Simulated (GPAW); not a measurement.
# Core-hole calculation of the N K edge in N on a B site in SiB6, part 3 of 3

What would an atomic-resolution core-loss or X-ray measurement see at and around this defect? System: N on a B site in SiB6.

GPAW 26.7.0; X-ray absorption from dipole matrix elements to empty bands, plane-wave PAW PBE.

So far. Step 5 (Spectrum with XCH, N atom 5): Main maxima below 22 eV (height): 2.1 eV (1.38), 3.7 eV (1.79), 5.1 eV (1.87), 7.3 eV (1.51) and 21.0 eV (0.44). A K edge sees empty p states on the absorber. Step 5 (Spectrum with XCH, N atom 5): The total-energy difference is 408.38 eV. One term is added: -7.82 eV, since the hole is spin-paired here and a spin-polarised one costs that much less in the free atom (computed apart). The photon energy is then 400.56 eV.

### Step 7. Spectrum with XCH, B atom 17

The holes are 7.2 Å apart. The excited electron is kept in the cell, where it fills the lowest empty states and screens the hole. After the field has converged, empty bands are computed with the density fixed and the dipole matrix elements are summed.

The absorber has 1 B at 1.66 Å, 1 N at 1.68 Å, 1 B at 1.73 Å and 2 B at 1.74 Å (5-fold; 1.7 Å from the defect atom).

File xas.py:

```python
import numpy as np
from ase import Atoms
from ase.parallel import parprint, paropen
from gpaw import GPAW, PW, FermiDirac, Mixer, MixerDif, setup_paths
from gpaw.test import gen
setup_paths.insert(0, '.')
gen('B', name='fch1s', xcname='PBE', corehole=(1, 0, 1), write_xml=True)
from gpaw.mpi import world
world.barrier()

atoms = Atoms('Si4NB23',
    cell=[[4.13, 4.13, 4.13],
     [-4.13, 4.13, -4.13],
     [-4.13, -4.13, 4.13]],
    scaled_positions=[[0.9533567, 0, 0.8713054],
     [0.9536696, 0.582358, 0.4536377],
     [0.3713078, 0, 0.4533103],
     [0.3713117, 0.417642, 0.8712798],
     [0.6554864, 0, 0.1555099],
     [0.6755407, 0.5000006, 0.6755531],
     [0.1590808, 0, 0.6590785],
     [0.1755401, 0.4999994, 0.1755525],
     [0.3709446, 0, 0.8709649],
     [0.373918, 0.500003, 0.3739298],
     [0.8429575, 0, 0.3429816],
     [0.873915, 0.499997, 0.8739268],
     [0.6673868, 0.1493756, 0.0180295],
     [0.6687426, 0.6486573, 0.52009],
     [0.1433541, 0.1512471, 0.4920847],
     [0.175415, 0.6500471, 0.0253971],
     [0.5180112, 0.8506244, 0.8686539],
     [0.5253679, 0.3499529, 0.3753499],
     [0.992107, 0.8487529, 0.3408376],
     [0.0200853, 0.3513427, 0.8714327],
     [0.3686256, 0.850625, 0.0180271],
     [0.3714084, 0.3513421, 0.5200936],
     [0.8408223, 0.8487473, 0.4921191],
     [0.87533, 0.3499529, 0.0253865],
     [0.5180006, 0.149375, 0.1674021],
     [0.5253771, 0.6500471, 0.6754336],
     [0.992075, 0.1512527, 0.6433718],
     [0.0200663, 0.6486579, 0.1687515]],
    pbc=True)
atoms.calc = calc = GPAW(legacy_gpaw=True, mode=PW(450, force_complex_dtype=True), xc='PBE', setups={16: 'fch1s'},
    kpts={'size': (3, 3, 3), 'gamma': True}, occupations=FermiDirac(0.1),
    charge=-1, mixer=Mixer(0.1, 5, 50), maxiter=150,
    convergence={'density': 0.0001, 'eigenstates': 1e-6}, txt='scf.txt')
energy = atoms.get_potential_energy() + calc.get_reference_energy()
ef = calc.get_fermi_level()
out = dict(energy=energy, fermi=ef, forces=atoms.get_forces().tolist())
parprint(f'all-electron energy {energy:.4f} eV, Fermi level {ef:.4f} eV')
ev = np.array([[calc.get_eigenvalues(k, s) for k in range(len(calc.get_ibz_k_points()))] for s in range(calc.get_number_of_spins())])
out['homo'], out['lumo'], out['counts'] = ev[ev < ef].max(), ev[ev > ef].min(), sorted(set((ev < ef).sum((0, 2)).tolist()))
out['filled'] = (ev[:, 0] < ef).sum(1).tolist()

from ase.units import Ha
from gpaw.xas import dipole_matrix_elements
nb = int(calc.get_number_of_electrons() / 2) + 133
top, nb = nb, nb + 8 + nb // 12
nscf = calc.fixed_density(kpts={'size': (4, 4, 4), 'gamma': True}, nbands=nb,
    convergence={'bands': top, 'eigenstates': 5e-3}, maxiter=60, txt='nscf.txt')
cell = atoms.cell.array
ops = [cell.T @ U.T @ np.linalg.inv(cell.T) for U in nscf.wfs.kd.symmetry.op_scc]
E = np.arange(-6, 28, 0.1)
fwhm = np.interp(E, [4, 25], [0.9, 3.5])
Y, X, zero, highest = 0, 0, 1e9, 1e9
for spin in range(nscf.get_number_of_spins()):
    wfs = nscf.wfs
    mine = wfs.bd.get_slice()  # this rank's bands
    A = dipole_matrix_elements(wfs.setups[16])
    eps = np.zeros((wfs.kd.nibzkpts, nb))
    d = np.zeros((3, A.shape[1], wfs.kd.nibzkpts, nb), complex)
    for kpt in wfs.kpt_u:
        if kpt.s == spin and 16 in kpt.P_ani:
            eps[kpt.k, mine] = kpt.eps_n * Ha
            d[:, :, kpt.k, mine] = (kpt.weight * wfs.nspins / 2) ** 0.5 * np.inner(A, kpt.P_ani[16])
    world.sum(eps)
    world.sum(d)
    T = np.einsum('amkn,bmkn->abkn', d, d.conj()).real
    T = sum(np.einsum('ai,ijkn,bj->abkn', R, T, R) for R in ops) / len(ops)
    empty = eps > ef
    zero, highest = min(zero, eps[empty].min()), min(highest, eps[:, top - 1].min())
    lines = [(eps, T, empty)] if spin == 0 else lines + [(eps, T, empty)]
for eps, T, empty in lines:
    f = np.einsum('aakn->akn', T).reshape(3, -1)
    x = eps.ravel() - zero
    w = np.interp(x, E, fwhm) / 2.35482
    g = np.exp(-0.5 * ((E[:, None] - x) / w) ** 2) / (w * (2 * np.pi) ** 0.5)
    Y = Y + (f * empty.ravel()) @ g.T
    X = X + (f * ~empty.ravel()) @ g.T
out.update(E=E.round(2).tolist(), xas=Y.tolist(), xes=X.tolist(), zero=zero, valid=highest - zero, nk=len(eps), nb=nb)
for i in range(0, len(E), 10):
    parprint(f'{E[i]:7.2f}', *(f'{v:10.3e}' for v in Y[:, i]))
import json
with paropen('out.json', 'w') as f:
    json.dump(out, f)
```

Launch:

```bash
$ OMP_NUM_THREADS=1 mpirun -n 4 gpaw python xas.py
```

Numbers of over 12 decimals in the logs are rounded to 6 here.

The log of the run:

```text
Input parameters:
  charge: -1
  convergence: {density: 0.0001,
                eigenstates: 1e-06}
  kpts: {gamma: True,
         size: (3, 3, 3)}
  maxiter: 150
  mixer: {backend: pulay,
          beta: 0.1,
          method: separate,
          nmaxold: 5,
          weight: 50}
  mode: {ecut: 450.000000,
         force_complex_dtype: True,
         name: pw}
  occupations: {fixmagmom: False,
[...]
*p    :     0.350422
*d    :     0.000000
--------------------------------

Diagonalizing with gridspacing h=0.050

state   all-electron     PAW
-------------------------------
2s:      -0.872538    -0.873275
2p:      -0.649578    -0.650581
*d:                   -0.077574
*f:                   -0.014711
-------------------------------
all-electron energy -48404.2818 eV, Fermi level 6.7917 eV
[...]
26.00  1.515e-04  2.894e-04  2.112e-04
  27.00  1.517e-04  2.743e-04  2.059e-04
[key lines of the parts left out:]
Converged after 18 iterations.
Dipole moment: (9.776825, 9.703626, 4.026327) |e|*Ang
Free energy:   -186.097710
Fermi level: 6.79167
```

Elapsed: 5.1 min, on 4 MPI ranks of Arm Neoverse V1, shared host; peak memory 0.71 GiB; 20 min of CPU time.

The B K spectrum, B atom 17, excited-electron core hole (neutral cell) (energy from the lowest empty level; intensity scaled to a mean of 1 over the first 20 eV):

```csv
E (eV),isotropic,ε ∥ x,ε ∥ y,ε ∥ z
-2.0,0.00,0.00,0.00,0.00
-0.5,0.05,0.01,0.08,0.05
1.0,1.05,0.35,1.24,1.57
2.5,1.46,0.36,1.12,2.89
4.0,0.96,0.48,0.97,1.44
5.5,0.70,0.56,0.64,0.89
7.0,1.17,1.54,0.97,1.00
8.5,1.41,1.59,1.43,1.20
10.0,1.26,1.53,1.08,1.16
11.5,1.29,1.46,1.29,1.10
13.0,1.08,1.30,1.12,0.81
14.5,1.00,1.26,1.06,0.68
16.0,0.72,1.06,0.67,0.44
17.5,0.52,0.90,0.34,0.33
19.0,0.53,0.83,0.28,0.49
20.5,0.55,0.83,0.29,0.54
22.0,0.47,0.60,0.36,0.44
```

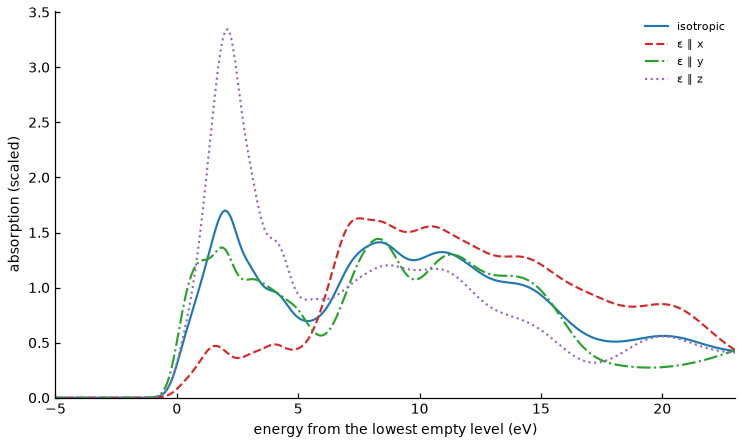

The B K edge, B atom 17, excited-electron core hole (neutral cell): main maxima at 2.0, 8.3 and 10.9 eV.

Main maxima below 22 eV (height): 2.0 eV (1.70), 8.3 eV (1.41), 10.9 eV (1.32) and 20.1 eV (0.56). 

The total-energy difference is 193.76 eV. One term is added: -5.59 eV, since the hole is spin-paired here and a spin-polarised one costs that much less in the free atom (computed apart). The photon energy is then 188.17 eV. The functional leaves an error of a few eV in such absolute values.

### Step 8. Spectrum with XCH, B atom 27

The holes are 7.2 Å apart. The excited electron is kept in the cell, where it fills the lowest empty states and screens the hole. After the field has converged, empty bands are computed with the density fixed and the dipole matrix elements are summed.

The absorber has 1 B at 1.67 Å, 1 B at 1.75 Å, 2 B at 1.77 Å and 1 B at 1.86 Å (5-fold; 3.0 Å from the defect atom).

Edit xas.py of step 7 so:

```diff
@@ -43,3 +43,3 @@
     pbc=True)
-atoms.calc = calc = GPAW(legacy_gpaw=True, mode=PW(450, force_complex_dtype=True), xc='PBE', setups={16: 'fch1s'},
+atoms.calc = calc = GPAW(legacy_gpaw=True, mode=PW(450, force_complex_dtype=True), xc='PBE', setups={26: 'fch1s'},
     kpts={'size': (3, 3, 3), 'gamma': True}, occupations=FermiDirac(0.1),
@@ -69,3 +69,3 @@
     mine = wfs.bd.get_slice()  # this rank's bands
-    A = dipole_matrix_elements(wfs.setups[16])
+    A = dipole_matrix_elements(wfs.setups[26])
     eps = np.zeros((wfs.kd.nibzkpts, nb))
@@ -73,5 +73,5 @@
     for kpt in wfs.kpt_u:
-        if kpt.s == spin and 16 in kpt.P_ani:
+        if kpt.s == spin and 26 in kpt.P_ani:
             eps[kpt.k, mine] = kpt.eps_n * Ha
-            d[:, :, kpt.k, mine] = (kpt.weight * wfs.nspins / 2) ** 0.5 * np.inner(A, kpt.P_ani[16])
+            d[:, :, kpt.k, mine] = (kpt.weight * wfs.nspins / 2) ** 0.5 * np.inner(A, kpt.P_ani[26])
     world.sum(eps)
```

The log of the run:

```text
Input parameters:
  charge: -1
  convergence: {density: 0.0001,
                eigenstates: 1e-06}
  kpts: {gamma: True,
         size: (3, 3, 3)}
  maxiter: 150
  mixer: {backend: pulay,
          beta: 0.1,
          method: separate,
          nmaxold: 5,
          weight: 50}
  mode: {ecut: 450.000000,
         force_complex_dtype: True,
         name: pw}
  occupations: {fixmagmom: False,
[...]
*p    :     0.350422
*d    :     0.000000
--------------------------------

Diagonalizing with gridspacing h=0.050

state   all-electron     PAW
-------------------------------
2s:      -0.872538    -0.873275
2p:      -0.649578    -0.650581
*d:                   -0.077574
*f:                   -0.014711
-------------------------------
all-electron energy -48404.1967 eV, Fermi level 6.7591 eV
[...]
26.00  1.452e-04  1.709e-04  2.007e-04
  27.00  1.439e-04  1.700e-04  1.918e-04
[key lines of the parts left out:]
Converged after 16 iterations.
Dipole moment: (10.000098, 10.070807, 4.253878) |e|*Ang
Free energy:   -186.002930
Fermi level: 6.75908
```

Elapsed: 5 min, on 4 MPI ranks; peak memory 0.71 GiB; 20 min of CPU time.

The B K spectrum, B atom 27, excited-electron core hole (neutral cell) (energy from the lowest empty level; intensity scaled to a mean of 1 over the first 20 eV):

```csv
E (eV),isotropic,ε ∥ x,ε ∥ y,ε ∥ z
-2.0,0.00,0.00,0.00,0.00
-0.5,0.05,0.02,0.04,0.09
1.0,0.80,0.46,0.68,1.25
2.5,1.40,0.73,1.97,1.50
4.0,1.23,0.56,1.37,1.75
5.5,0.68,0.55,0.77,0.71
7.0,1.18,1.22,1.16,1.17
8.5,1.48,1.62,1.28,1.53
10.0,1.29,1.35,1.21,1.32
11.5,1.23,1.25,1.36,1.10
13.0,1.05,1.27,1.09,0.77
14.5,0.93,1.26,0.84,0.68
16.0,0.81,1.33,0.59,0.51
17.5,0.63,1.00,0.43,0.46
19.0,0.57,0.76,0.43,0.52
20.5,0.58,0.73,0.44,0.55
22.0,0.48,0.57,0.42,0.46
```

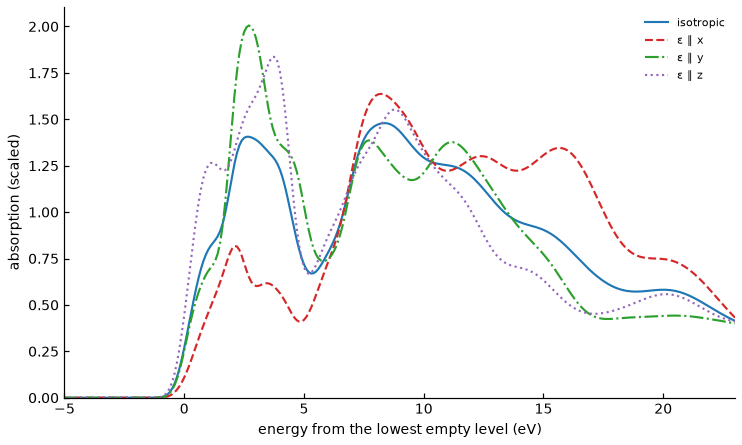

The B K edge, B atom 27, excited-electron core hole (neutral cell): main maxima at 2.6 and 8.4 eV.

Main maxima below 22 eV (height): 2.6 eV (1.41) and 8.4 eV (1.48). 

The total-energy difference is 193.85 eV. With the free-atom term of -5.59 eV for this edge, the photon energy is 188.26 eV.

### Step 9. Site by site

```csv
atom,surroundings,onset shift (eV),energy of the highest intensity below 16 eV
17,"1 B at 1.66 Å, 1 N at 1.68 Å, 1 B at 1.73 Å and 2 B at 1.74 Å (5-fold; 1.7 Å from the defect atom)",+0.00,2.0
27,"1 B at 1.67 Å, 1 B at 1.75 Å, 2 B at 1.77 Å and 1 B at 1.86 Å (5-fold; 3.0 Å from the defect atom)",+0.09,8.4
```

On one energy scale, from the first site's zero:

```csv
E (eV),atom 17,atom 27
-2.0,0.00,0.00
-1.0,0.00,0.00
0.0,0.30,0.22
1.0,1.05,0.77
2.0,1.70,1.13
3.0,1.21,1.40
4.0,0.96,1.25
5.0,0.73,0.75
6.0,0.77,0.76
7.0,1.17,1.14
8.0,1.39,1.46
9.0,1.34,1.45
10.0,1.26,1.30
11.0,1.32,1.25
12.0,1.21,1.20
13.0,1.08,1.06
14.0,1.04,0.95
15.0,0.93,0.91
16.0,0.72,0.82
17.0,0.56,0.69
18.0,0.51,0.60
19.0,0.53,0.57
20.0,0.56,0.58
21.0,0.53,0.56
22.0,0.47,0.49
23.0,0.43,0.42
```

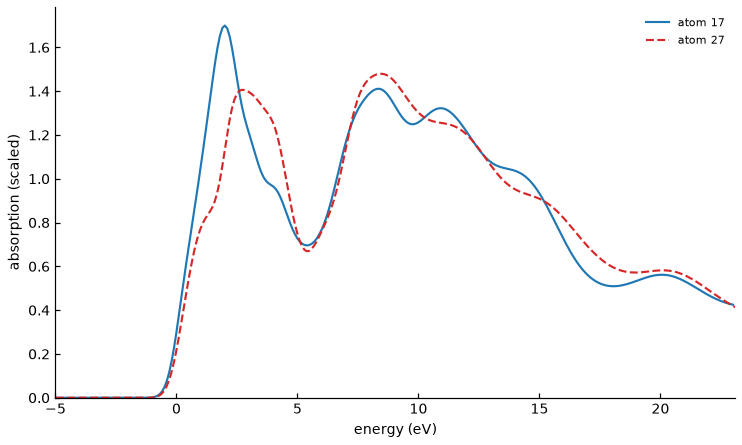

The sites' spectra.

### Step 10. Summary of results

```yaml
absorber_and_edge: N K, atom 5 of the ground-state input (counted from 1)
surroundings: 1 B at 1.55 Å and 4 B at 1.68 Å (5-fold; the defect atom itself)
highest_intensity_below_16_ev: 5.1 eV above the zero, height 1.87
photon_energy_of_the_zero_with_the_added_terms: 400.6 eV (raw 408.4 eV; uncertain by a few eV)
```

What this shows: The N K edge of atom 5, with 1 B at 1.55 Å and 4 B at 1.68 Å (5-fold; the defect atom itself), has its highest intensity of the first 16 eV at 5.1 eV above the zero, near 406 eV in photon energy (uncertain by a few eV), 1.9 times the mean level of the first 20 eV (Gaussian full width 0.9 eV up to 4 eV, rising linearly to 3.5 eV at 25 eV). The B K spectra of the 2 sites differ in shape by up to 12 % r.m.s. after the best shift, and their zeros spread over 0.09 eV. At the N K edge of atom 5 polarisation matters most near 5.4 eV, where the curves differ by 2.4 on this scale. The cell shows no gap over 0.35 eV; the host's own band filling, the defect's levels or the functional may be the cause. In so small a cell the defects form an ordered array, and no site is far from one. The mesh is coarse (0.27 Å⁻¹ between points), so small maxima may be mesh ripples.

[Banner, clock and machine lines of the logs are left out without a mark of their own.]

[Logs are printed without paths, hosts, clocks, repeated set-up lines and the standing remarks that a program may print on its own settings, such as how far it seeks lower states.]

[Hosts, paths, dates, database ids (printed as entryN), source tags and the programs' standing remarks are cut or masked in the printed files.]

[Lists of maxima count a maximum above −3 eV only where it reaches 4 % of the highest in the window and stands out from its surroundings by 2 % of it (1.5 % where it reaches 55 %); shoulders and weaker maxima are passed over, and of the rest the first, up to two pre-edge ones and the few strongest are named.]
